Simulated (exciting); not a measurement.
**Core excitons at the Si K edge of SiC (Moissanite 3C)**

Aim: the Si K absorption edge of SiC (Moissanite 3C) with the electron–hole interaction treated explicitly, and what each term of the kernel does. The measurement to meet: XANES on cubic SiC powder, reported in High-Quality Epitaxial N Doped Graphene on SiC with Tunable Interfacial Interactions via Electron/Ion Bridges for Stable Lithium-Ion Storage (pmc:10439101, 2023), with first peak at 1845.5 eV, second peak at 1851.8 eV and third peak at 1859.2 eV.

Calculated with exciting sodium; X-ray absorption, core-level Bethe-Salpeter equation, exchange and statically screened direct term, Tamm-Dancoff, all-electron LAPW+lo PBE.

## Step 1: Set-up

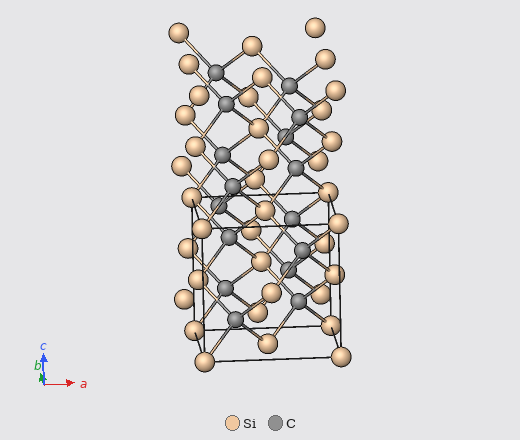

The cell as given, slightly off an axis (silicon light orange, carbon grey). 1×2×2 cells are drawn. This picture shows the conventional cell, with its axes. Bonds to atoms that aren't drawn are left out. Some periodic images of atoms are drawn too.

As a file:

```
Si C
1.0
     0.00000    2.17900    2.17900
     2.17900    0.00000    2.17900
     2.17900    2.17900    0.00000
Si C
1 1
Cartesian
  0.0000 0.0000 0.0000
  3.2685 3.2685 3.2685
```

Differences between curves are given as r.m.s. difference over r.m.s. height.

## Step 2: Ground state

The species files are the program's own, with muffin-tin radii set in the input.

Input file input.xml:

```
<input>
  <title>SiC</title>
  <structure speciespath="." autormt="false" epslat="1.0e-5">
    <crystal>
      <basevect>0.0000000000 4.1177132248 4.1177132248</basevect>
      <basevect>4.1177132248 0.0000000000 4.1177132248</basevect>
      <basevect>4.1177132248 4.1177132248 0.0000000000</basevect>
    </crystal>
    <species speciesfile="Si.xml" rmt="2.005">
      <atom coord="0.0000000000 0.0000000000 0.0000000000"/>
    </species>
    <species speciesfile="C.xml" rmt="1.454">
      <atom coord="0.7500000000 0.7500000000 0.7500000000"/>
    </species>
  </structure>
  <groundstate do="fromscratch" xctype="GGA_PBE" ngridk="6 6 6" rgkmax="7" gmaxvr="14" nempty="8" swidth="0.001" maxscl="100" epsengy="1e-5"/>
</input>
```

Command:

```console
$ OMP_NUM_THREADS=1 mpirun -n 4 exciting
```

Log:

```text
EXCITING SODIUM started
********************************************************************************
* Ground-state run starting from atomic densities                              *
********************************************************************************
+ Starting initialization                                                      +
 Lattice vectors (cartesian) :
      0.0000000000      4.1177132248      4.1177132248
      4.1177132248      0.0000000000      4.1177132248
      4.1177132248      4.1177132248      0.0000000000
 Reciprocal lattice vectors (cartesian) :
     -0.7629459562      0.7629459562      0.7629459562
      0.7629459562     -0.7629459562      0.7629459562
      0.7629459562      0.7629459562     -0.7629459562
 Unit cell volume                           :     139.6362854237
 Brillouin zone volume                      :       1.7764022631
 Species :    1 (Si)
     parameters loaded from                 :    Si.xml
     name                                   :    silicon
     nuclear charge                         :     -14.00000000
     electronic charge                      :      14.00000000
     atomic mass                            :   51196.73454000
     muffin-tin radius                      :       2.00500000
     # of radial points in muffin-tin       :     300
     atomic positions (lattice) :
       1 :   0.00000000  0.00000000  0.00000000
 Species :    2 (C)
     parameters loaded from                 :    C.xml
     name                                   :    carbon
     nuclear charge                         :      -6.00000000
     electronic charge                      :       6.00000000
     atomic mass                            :   21894.16673000
     muffin-tin radius                      :       1.45400000
     # of radial points in muffin-tin       :     250
     atomic positions (lattice) :
       1 :   0.75000000  0.75000000  0.75000000
 Total number of atoms per unit cell        :       2
 Spin treatment                             :    spin-unpolarised
 Number of Bravais lattice symmetries       :      48
 Number of crystal symmetries               :      24
 k-point grid                               :       6    6    6
 Total number of k-points                   :      22
 k-point set is reduced with crystal symmetries
 R^MT_min * |G+k|_max (rgkmax)              :       7.00000000
 Species with R^MT_min                      :       2 (C)
 Maximum |G+k| for APW functions            :       4.81430536
 Maximum |G| for potential and density      :      14.00000000
 G-vector grid sizes                        :      27    27    27
 Total number of G-vectors                  :    6423
 Maximum angular momentum used for
     APW functions                          :       8
     computing H and O matrix elements      :       8
     potential and density                  :       8
     inner part of muffin-tin               :       2
 Total nuclear charge                       :     -20.00000000
 Total electronic charge                    :      20.00000000
 Total core charge                          :      12.00000000
 Total valence charge                       :       8.00000000
 Number of empty states                     :       8
 Total number of valence states             :      13
 Maximum Hamiltonian size                   :     282
 Maximum number of plane-waves              :     274
 Total number of local-orbitals             :       8
 Exchange-correlation type                  :      20
     Perdew-Burke-Ernzerhof, Phys. Rev. Lett. 77, 3865 (1996)
     Generalised gradient approximation (GGA)
 Smearing scheme                            :    Gaussian
 Smearing width                             :       0.00100000
 Using multisecant Broyden potential mixing
+ Ending initialization                                                        +
********************************************************************************
* Groundstate module started                                                   *
********************************************************************************
 Output level for this task is set to normal
+ Self-consistent loop started                                                 +
 Density and potential initialised from atomic data
+ SCF iteration number :    1                                                  +
 Total energy                               :      -329.09199515
 _______________________________________________________________
 Fermi energy                               :         0.28531251
 Kinetic energy                             :       328.44236821
 Coulomb energy                             :      -631.00883578
 Exchange energy                            :       -25.76389793
 Correlation energy                         :        -0.76162966
 DOS at Fermi energy (states/Ha/cell)       :         0.00000000
 Electron charges :
     core                                   :        12.00000000
     core leakage                           :         0.00386104
     valence                                :         8.00000000
     interstitial                           :         3.40839250
     charge in muffin-tin spheres :
                  atom     1    Si          :        11.68205916
                  atom     2     C          :         4.90954834
     total charge in muffin-tins            :        16.59160750
     total charge                           :        20.00000000
 Estimated fundamental gap                  :         0.13718589
        valence-band maximum at    1      0.0000  0.0000  0.0000
     conduction-band minimum at   16      0.5000  0.5000  0.0000
[... further iterations ...]
| Convergence targets achieved. Performing final SCF iteration                 +
 Total energy                               :      -328.15410976
 _______________________________________________________________
 Fermi energy                               :         0.32527705
 Kinetic energy                             :       328.84136402
 Coulomb energy                             :      -630.62761028
 Exchange energy                            :       -25.59421290
 Correlation energy                         :        -0.77365060
 DOS at Fermi energy (states/Ha/cell)       :         0.00000000
 Electron charges :
     core                                   :        12.00000000
     core leakage                           :         0.00376034
     valence                                :         8.00000000
     interstitial                           :         3.64635451
     charge in muffin-tin spheres :
                  atom     1    Si          :        11.95620590
                  atom     2     C          :         4.39743958
     total charge in muffin-tins            :        16.35364549
     total charge                           :        20.00000000
 Estimated fundamental gap                  :         0.04976409
        valence-band maximum at    1      0.0000  0.0000  0.0000
     conduction-band minimum at   16      0.5000  0.5000  0.0000
+ Self-consistent loop stopped                                                 +
 STATE.OUT is written
********************************************************************************
* Groundstate module stopped                                                   *
********************************************************************************
 Total time spent (seconds)                 :        11.75
| EXCITING SODIUM stopped                                                      =
```

Run time: 14 s. Hardware: 4 MPI ranks of Arm Neoverse V1, shared host.

The mesh shows a gap of 1.35 eV. Core levels (Dirac, from the valence top):

| atom | level | energy (eV) |
| --- | --- | --- |
| Si | 1s1/2 | -1779.4 |
| Si | 2s1/2 | -133.2 |
| Si | 2p1/2 | -89.7 |
| Si | 2p3/2 | -89.0 |
| C | 1s1/2 | -263.6 |

## Step 3: A richer basis for the empty states

Each species file gets more local orbitals, built from u and its energy derivative at 0.15 Ha and u at 0.9 Ha.

input.xml is that of step 2.

Input file SPECIES.xml, added lines:

```
<lo l="L">  <!-- L = 0, 1, 2 -->
  <wf matchingOrder="0" trialEnergy="0.1500" searchE="false"/>
  <wf matchingOrder="1" trialEnergy="0.1500" searchE="false"/>
  <wf matchingOrder="0" trialEnergy="0.9000" searchE="false"/>
</lo>
```

Command:

```console
$ OMP_NUM_THREADS=1 mpirun -n 4 exciting
```

Log:

```text
EXCITING SODIUM started
********************************************************************************
* Ground-state run starting from atomic densities                              *
********************************************************************************
+ Starting initialization                                                      +
[... lattice and species ...]
 Spin treatment                             :    spin-unpolarised
 Number of Bravais lattice symmetries       :      48
[...]
valence-band maximum at    1      0.0000  0.0000  0.0000
     conduction-band minimum at   16      0.5000  0.5000  0.0000
+ Self-consistent loop stopped                                                 +
 STATE.OUT is written
********************************************************************************
* Groundstate module stopped                                                   *
********************************************************************************
 Total time spent (seconds)                 :        11.61
| EXCITING SODIUM stopped                                                      =
[key lines of the parts left out:]
Total energy                               :      -328.15419145
Fermi energy                               :         0.32548367
```

Elapsed: 14 s, on 4 MPI ranks.

Against the first ground state the total energy moves by -1 meV an atom and the gap by 0.00 eV.

[end of part 1 of 3]

[Banner, clock and machine lines of the logs are left out without a mark of their own.]

[Logs are printed without paths, hosts, clocks, repeated set-up lines and the standing remarks that a program may print on its own settings, such as how far it seeks lower states.]

[Hosts, paths, dates, database ids (printed as entryN), source tags and the programs' standing remarks are cut or masked in the printed files.]
